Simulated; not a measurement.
# GdZn: exchange against doping, a fit and a prediction

How does one exchange coupling of GdZn follow doping? One row of the series is withheld as a test of the fit.

Main program and level: unnamed code; PBEsol with U = 6 eV on Gd f; plane-wave spin-polarised DFT, collinear, default PAW files, exchange couplings from one run's states.

The database entry behind the starting cell differs from later determinations by our own check (about 0.4 % long), so it need not match the best structure at ambient conditions.

### 1. Set-up

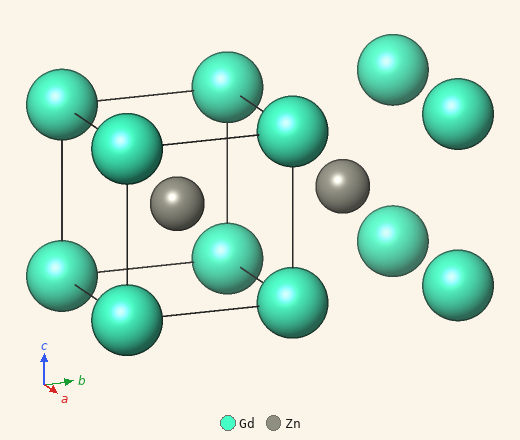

The cell as given, slightly off an axis (gadolinium teal, zinc grey). 1×2×1 cells are drawn. Some periodic images of atoms are drawn too.

### 2. The reference run

Contents of input.yaml:

```yaml
crystal:
  lattice:
    - [3.618, 0.0, 0.0]
    - [0.0, 3.618, 0.0]
    - [0.0, 0.0, 3.618]
  atoms:
    - { symbol: Gd, position: [0.0, 0.0, 0.0], spin: 7.3 }
    - { symbol: Zn, position: [0.5, 0.5, 0.5] }
magnetization:
  spin_polarized: true
kpoints:
  mp_grid: { grid: [12, 12, 12] }
  band_path:
    path:
      - [0.0, 0.0, 0.0]
      - [0.0, 0.5, 0.0]
      - [0.5, 0.5, 0.0]
      - [0.0, 0.0, 0.0]
      - [0.5, 0.5, 0.5]
      - [0.0, 0.5, 0.0]
      - [0.5, 0.5, 0.5]
    npoints: 11
hamiltonian:
  xc: pbesol
  hubbard:
    sites: [{ species: Gd, l: f, u_eff: 6.0 }]
    projectors: ortho-atomic
scf:
  occupations: { method: fermi_dirac, width: 0.1 }
  lower_state_search: "off"
output:
  write_bands: true
  eigenstates:
    nscf_kmesh: { grid: [12, 12, 12] }
    top_band: c45
    exchange_couplings: { magnetic: [{ species: Gd }] }
checkpoint:
  read: ground.run
```

On the command line:

```sh
> dft run input.yaml --threads 4 --pin off --max-ram 8192MiB --backend cpu --events-out ev --progress --plain --runs-dir out
```

Numbers of over 12 decimals in the logs are rounded to 6 here.

Output:

```text
[...]
k-point 0 ↑: bands = [... 11 lower, 4.7070, 4.7682, 4.7682, 4.9614, 4.9614, 4.9614, 11.2247, 11.2247, ... 4 higher]
  k-point 1 ↑: bands = [... 11 lower, 4.7766, 4.7801, 4.8154, 4.9616, 4.9616, 4.9655, 11.2382, 11.2490, ... 4 higher]
  k-point 2 ↑: bands = [... 11 lower, 4.7991, 4.8156, 4.9623, 4.9623, 4.9768, 5.1288, 11.1661, 11.3175, ... 4 higher]
  k-point 83 ↓: bands = [... 11 lower, 10.1637, 11.0707, 14.8253, 14.8253, 14.8253, 14.9178, 14.9178, 14.9178, ... 4 higher]
Occupation matrices written to <dir>
[key lines of the parts left out:]
SCF converged after 2 iterations
Magnetization: 7.6746 μB (18.8373 up, 11.1627 down)
Free energy (F): -12509.395531 eV
Fermi energy:    11.826370 eV
```

Elapsed: 2.2 min, on 4 threads of Arm Neoverse V1, shared host; peak memory 1.9 GiB; 8.4 min of CPU time.

The state is ferromagnetic, the couplings are taken by the formula for constrained moments, and E = −Σ J_ij e_i·e_j over ordered pairs of unit vectors. The series follows the Gd–Gd pairs at 3.62 Å that are the strongest in this run. The other runs add or remove electrons against a uniform background charge and converge the same order anew.

### 3. The series

| added electrons n (a cell) | J (meV) | mean-field temperature (K) | largest moment (μB) | cheapest rotation on the mesh | gap |
| --- | --- | --- | --- | --- | --- |
| -0.4 | 1.972 | 103 | 7.21 | negative | none |
| -0.2 | ? | ? | ? | ? | ? |
| 0 | 2.879 | 194 | 7.28 | not negative | none |
| +0.2 | 3.218 | 199 | 7.30 | not negative | none |
| +0.4 | 3.237 | 120 | 7.28 | not negative | none |

The cheapest rotation is the lowest energy of a small turn of the moments; a negative one marks a state that is not the lowest by its couplings. Wanted: J at added electrons n = -0.2.

### 4. The fit

J follows the band filling; over a short range a straight line is the first thing to try: |J| = a + b n.

| x = n | y = \|J\| | x − x̄ | y − ȳ | fit |
| --- | --- | --- | --- | --- |
| -0.4 | 1.972 | -0.45 | -0.854 | 2.075 |
| 0 | 2.879 | -0.05 | 0.0525 | 2.743 |
| 0.2 | 3.218 | 0.150 | 0.392 | 3.077 |
| 0.4 | 3.237 | 0.350 | 0.411 | 3.411 |

With x̄ = 0.05 and ȳ = 2.826, least squares gives b = Σ(x − x̄)(y − ȳ)/Σ(x − x̄)² = 1.669 and a = ȳ − b x̄ = 2.743. At x = -0.2 the line gives y = 2.409, so J = 2.41 meV.

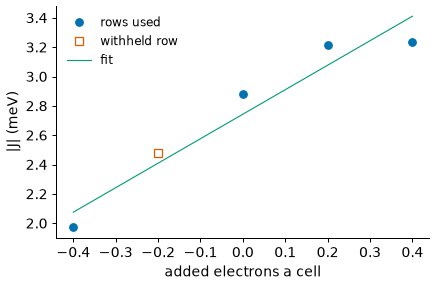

The straight-line fit, with the withheld run beside it.

### 5. What came out

```yaml
j_predicted_by_the_fit: 2.41 meV
j_of_the_withheld_run: 2.48 meV
mean_field_temperature_of_the_withheld_run: 145 K
largest_moment_of_the_withheld_run: 7.25 μB
its_cheapest_rotation_and_gap: not negative, none
```

In words: The fit predicts 2.41 meV, and the withheld run gave 2.48 meV: a miss of 2.9 %. The line holds the rows used within 6 % of J. The size of J changes by 1.7 meV for each added electron a cell. In 2 of the 5 runs the program gave no Tyablikov temperature (state not lowest and mean unsettled). Where the cheapest rotation is negative the state is not the lowest by its own couplings, or nearly so, and the mean-field temperature can be that of another order; the fit is made on J alone.

Caveats: Doping is by a uniform background charge. Couplings of f moments are uncertain: rigid ones can be several times the constrained ones, and both can miss. Temperatures are mean-field values for classical spins, which lie above the model's own transition. Against total energies, these couplings put the other orders at 15 meV («antiferro q=(0,0,1/2) +−», self-consistent 27), 26 meV («antiferro q=(0,1/2,1/2) +−», self-consistent 43) and 44 meV («antiferro q=(1/2,1/2,1/2) +−», self-consistent 63) a magnetic atom above «ferro +» (free energies at a smearing of 0.1 eV; pairs out to 11.4 Å, the last 1 Å of which moves the sums by up to 0.69 meV; q in fractions of the reciprocal vectors of the smallest cell). The cell is a database entry; whether it is the phase that this substance takes at low temperature was not checked, so the results belong to this structure alone. Left out of this account: 1 Monte Carlo run that failed a check (kept pairs that miss the full mean field or do not join the spins in all directions, a cold end out of equilibrium, or a doubtful anisotropy). The program's own search for lower states was off in the run that this rests on. The 4f shell is half filled, so it carries no orbital moment to first order.

[Logs and program files are shortened in this print: banners, set-up blocks, solver, clock and traceback lines can be left out without a mark of their own.]

[Logs are printed without paths, hosts, clocks, repeated set-up lines and the standing remarks that a program may print on its own settings, such as how far it seeks lower states.]

[Hosts, paths, dates, database ids (printed as entryN), source tags and the programs' standing remarks are cut or masked in the printed files.]

[Where a cell is said to come from a database of computed structures, the database is the Materials Project.]
